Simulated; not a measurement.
**Single-point calculation of H$_{2}$**

System: H$_{2}$.
Method: RKS BLYP-D4/def2-TZVPP.

The geometry comes from this level: PBE0-D4/def2-TZVP.

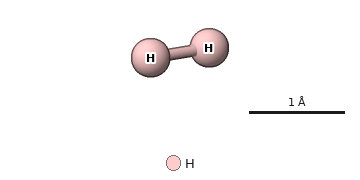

*The structure as given in the input (ball-and-stick view, seen at a tilt).*

## Input file
```yaml
crystal:
  periodic: [false, false, false]
  atoms:
    - {symbol: H, position_ang: [-1.686455, 0.082134, 1.146542]}
    - {symbol: H, position_ang: [-2.205914, 0.611714, 1.065805]}
basis:
  gaussian: {orbitals: def2-TZVPP}
hamiltonian: {xc: {name: BLYP}, dispersion: d4}
```

Launched with:
```bash
dft run in.yaml --threads 4 --pin off --events-out ev --progress --plain --max-ram 9574MiB
```

## Output
```
Functional definition: BLYP
  name "BLYP"
  cite "Becke, Phys. Rev. A 38, 3098 (1988) doi:10.1103/PhysRevA.38.3098"
  cite "Lee, Yang & Parr, Phys. Rev. B 37, 785 (1988) doi:10.1103/PhysRevB.37.785"
  parameter beta = 0.0042
  parameter a = 0.04918
  parameter b = 0.132
  parameter c = 0.2533
  parameter d = 0.349
  exchange = b88_x(beta = beta)
  correlation = lyp_c(a = a, b = b, c = c, d = d)
118 factors; their error is unknown
mean field evaluation 1: about -31.4244 eV, gradient 1.0e1 eV
mean field evaluation 2: about -31.7663 eV, gradient 4.0e0 eV
mean field evaluation 4: about -31.8277 eV, gradient 5.8e-2 eV
mean field evaluation 8: about -31.8260 eV, gradient 8.3e-5 eV
mean field -31.82604725 eV, -1.1695856638 hartree, gradient 8.3e-5 eV, S^2 0.000000; 0 other end points of the search recorded, 0 dependent functions left out
reference -31.82623967 eV, -1.1695927353 hartree; 1, 1 occupied and 27, 27 virtual orbitals, 118 factors
Total energy: -31.83113760 eV, -1.1697727310 hartree
```

## Key numbers

```csv
quantity,value
outcome,converged
total energy,−31.8311 eV
mean-field energy,−31.8262 eV
dispersion energy,−0.0049 eV
SCF solution under orbital rotations,stable
hardware,"4 threads of Oxide Virtual Turin-like, 27 GiB of memory available, shared host"
peak memory,0.47 GiB
```

The BLYP-D4/def2-TZVPP run behind this (2 atoms in its input) needed 0.15 s of wall time on 4 threads of virtual AMD Turin. The machine was shared, so the time is rough. The program was a development build.
